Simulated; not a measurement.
# CH₄AlFGe: single points with varied inputs, part 2 of 2

Gaussian basis; the settings change from run to run.

### Step 9. wB97X-V/def2-SVPD

This run has atoms shaken by 0.08 Å.

Contents of in.yaml:

```yaml
crystal:
  periodic: [false, false, false]
  atoms:
    - {symbol: F, position_ang: [-1.349247, 1.111054, 2.428987]}
    - {symbol: Al, position_ang: [-0.677464, 0.531067, 1.229027]}
    - {symbol: C, position_ang: [0.791898, 0.461519, 0.100411]}
    - {symbol: Ge, position_ang: [-0.546484, -0.702491, -0.817800]}
    - {symbol: H, position_ang: [1.084238, 1.146917, -0.350978]}
    - {symbol: H, position_ang: [1.713332, -0.003033, 0.448783]}
    - {symbol: H, position_ang: [-1.007766, -0.103416, -2.328875]}
    - {symbol: H, position_ang: [-0.215353, -2.245088, -0.763995]}
basis:
  gaussian: {orbitals: def2-SVPD}
hamiltonian: {xc: {name: wB97X-V}}
output: {forces: true}
```

On the command line:

```console
> dft run in.yaml --threads 2 --pin off --events-out ev --progress --plain --max-ram 4352MiB
```

The log of the run:

```text
Functional definition: wB97X-V
  name "wB97X-V"
  cite "Mardirossian & Head-Gordon, Phys. Chem. Chem. Phys. 16, 9904 (2014) doi:10.1039/C3CP54374A"
  cite "Becke, J. Chem. Phys. 107, 8554 (1997) doi:10.1063/1.475007"
  cite "Vydrov & Van Voorhis, J. Chem. Phys. 133, 244103 (2010) doi:10.1063/1.3521275"
  parameter omega = 0.3/bohr
  parameter cx = 0.167
  parameter cx1 = 0.603
  parameter cx2 = 1.194
  parameter css0 = 0.556
  parameter css1 = -0.257
  parameter cos0 = 1.219
  parameter cos1 = -1.850
  parameter b = 6.0
  parameter c = 0.01
  exchange = spin_sum(e_x_unif_sr(omega)*poly(b97_u_x, 1 - cx, cx1, cx2)) + cx*exact_x_sr(omega) + exact_x_lr(omega)
  correlation = spin_sum(e_c_pw_same_spin*poly(b97_u_same, css0, css1))
      + integral(e_c_pw_opposite_spin*poly(b97_u_opposite, cos0, cos1)) + vv10(b, c)
1317 factors; integrals over basis functions are off by at most 1.2e-3 eV
460 factors; integrals over basis functions are off by at most 1.2e-5 eV
mean field evaluation 1: about -66906.5601 eV, gradient 5.6e1 eV
mean field evaluation 2: about -66907.3807 eV, gradient 5.5e1 eV
mean field evaluation 4: about -66913.0092 eV, gradient 2.5e0 eV
mean field evaluation 8: about -66913.0467 eV, gradient 2.0e-1 eV
mean field evaluation 16: about -66913.0471 eV, gradient 2.1e-4 eV
mean field -66913.04709792 eV, -2459.0091255561 hartree, gradient 7.1e-5 eV, S^2 0.000000; 0 other end points of the search recorded, 0 dependent functions left out
the calculation of the forces begins
reference -66913.04709532 eV, -2459.0091254608 hartree; 32, 32 occupied and 105, 105 virtual orbitals, 1317 factors
Total energy: -66913.04709532 eV, -2459.0091254608 hartree
Atom 0 at    -1.349247     1.111054     2.428987 Å, force    -3.656335     3.352454     6.973876 eV/Å
Atom 1 at    -0.677464     0.531067     1.229027 Å, force     2.274376    -3.544816    -6.781129 eV/Å
Atom 2 at     0.791898     0.461519     0.100411 Å, force    -3.095346   -11.252911     7.578956 eV/Å
Atom 3 at    -0.546484    -0.702491    -0.817800 Å, force    -1.344527    -0.139648    -1.038584 eV/Å
Atom 4 at     1.084238     1.146917    -0.350978 Å, force     4.822030    12.383446    -8.253328 eV/Å
Atom 5 at     1.713332    -0.003033     0.448783 Å, force     0.288057    -0.663148     0.205670 eV/Å
Atom 6 at    -1.007766    -0.103416    -2.328875 Å, force     0.671133    -0.842383     1.677017 eV/Å
Atom 7 at    -0.215353    -2.245088    -0.763995 Å, force     0.040613     0.707007    -0.362479 eV/Å
Dipole moment:     0.235914     0.086968     0.117648 e Å
```

Wall time 7 s (2 threads of INTEL XEON PLATINUM 8581C at 2.30GHz, shared host); peak memory 0.51 GiB.

Largest force 15.644 eV/Å, dipole 1.33 D.

### Step 10. BHLYP/def2-mTZVP

Options: charge +1, multiplicity 2, restricted open-shell orbitals, atoms shaken by 0.03 Å, high accuracy.

Contents of in.yaml:

```yaml
crystal:
  periodic: [false, false, false]
  atoms:
    - {symbol: F, position_ang: [-1.327161, 1.018402, 2.631705]}
    - {symbol: Al, position_ang: [-0.715566, 0.420111, 1.197828]}
    - {symbol: C, position_ang: [0.863734, 0.440959, 0.120503]}
    - {symbol: Ge, position_ang: [-0.619680, -0.725168, -0.856426]}
    - {symbol: H, position_ang: [1.189045, 1.312885, -0.492002]}
    - {symbol: H, position_ang: [1.737667, -0.098700, 0.455360]}
    - {symbol: H, position_ang: [-0.991171, -0.193930, -2.192238]}
    - {symbol: H, position_ang: [-0.123521, -2.250136, -0.908688]}
basis:
  gaussian: {orbitals: def2-mTZVP}
total_charge: 1
magnetization: {spin_polarized: false, initial_magnetization: 1}
hamiltonian: {xc: {name: BHLYP}}
accuracy: high
```

The command is unchanged.

The log of the run:

```text
Functional definition: BHLYP
  name "BHLYP"
  cite "Becke, J. Chem. Phys. 98, 1372 (1993) doi:10.1063/1.464304"
  cite "Becke, Phys. Rev. A 38, 3098 (1988) doi:10.1103/PhysRevA.38.3098"
  cite "Lee, Yang & Parr, Phys. Rev. B 37, 785 (1988) doi:10.1103/PhysRevB.37.785"
  parameter a = 0.5
  exchange = (1 - a)*b88_x + a*exact_x
  correlation = lyp_c
2102 factors; integrals over basis functions are off by at most 1.5e-8 eV
mean field evaluation 1: about -66910.6951 eV, gradient 8.6e1 eV
mean field evaluation 2: about -66910.7459 eV, gradient 8.6e1 eV
mean field evaluation 4: about -66924.5933 eV, gradient 1.7e1 eV
mean field evaluation 8: about -66925.1589 eV, gradient 1.8e0 eV
mean field evaluation 16: about -66925.1762 eV, gradient 1.7e-2 eV
mean field evaluation 32: about -66925.1762 eV, gradient 2.1e-7 eV
mean field -66925.17620823 eV, -2459.4548621389 hartree, gradient 7.1e-8 eV, S^2 0.750000; 3 other end points of the search recorded, 0 dependent functions left out
reference -66925.17623771 eV, -2459.4548632221 hartree; 32, 31 occupied and 76, 77 virtual orbitals, 2102 factors
Total energy: -66925.17623771 eV, -2459.4548632221 hartree
```

It took 9 s on 2 threads of INTEL XEON PLATINUM 8581C at 2.30GHz, shared host; peak memory 0.6 GiB.

### Step 11. The runs in one table

```
               level  charge  multiplicity  geometry  functions  energy (eV)   time
     BHLYP/def2-TZVP       1             2   relaxed        171   -66926.093  5.5 s
    rPW86-PBE/STO-3G       0             1   relaxed         41   -66184.238  2.4 s
      r2SCANh/STO-3G       0             3   relaxed         41   -66146.580  2.1 s
     wB97X-V/pcseg-2       1             2   relaxed        193   -66921.846   29 s
     BLYP/def2-TZVPD       0             3   relaxed        210   -66935.064   40 s
r2SCAN50/aug-cc-pVTZ       0             1   relaxed        293   -66932.927   44 s
      CCSD(T)/6-31G*       0             1   relaxed         92   -66865.925  2.9 s
   wB97X-V/def2-SVPD       0             1    shaken        137   -66913.047    7 s
    BHLYP/def2-mTZVP       1             2    shaken        108   -66925.176    9 s
```

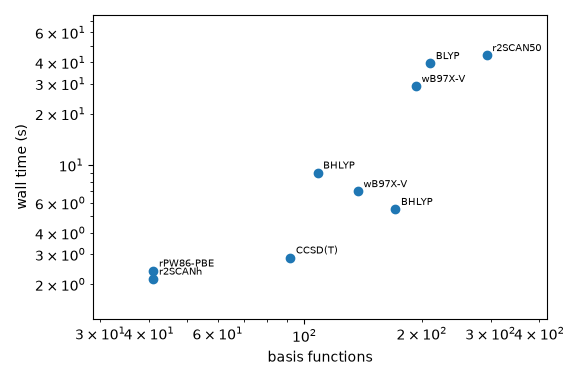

Wall time against the number of basis functions (shared host).

### Step 12. What came out

What follows sums up all 2 parts.

```
                                         quantity                       value
                                             runs                           9
                                         quickest       r2SCANh/STO-3G, 2.1 s
                                          slowest  r2SCAN50/aug-cc-pVTZ, 44 s
spread of total energies, same state and geometry                    748.7 eV
                  dipole, same state and geometry              0.84 to 2.35 D
```

r2SCAN50/aug-cc-pVTZ took 20 times as long as r2SCANh/STO-3G. The jobs differ in tasks and options as well as level. The totals spread over 749 eV; they can't be compared across methods or bases. At the PBE0-D4/def2-TZVP geometry and in the same state, runs without warnings or point charges leave forces up to 2.46 eV/Å (rPW86-PBE/STO-3G), against 15.6 eV/Å where the atoms were moved.

Hardware for the timed runs behind this: 2 threads of Intel Xeon Platinum 8581C. The machines were shared with other jobs. The program was a development build.
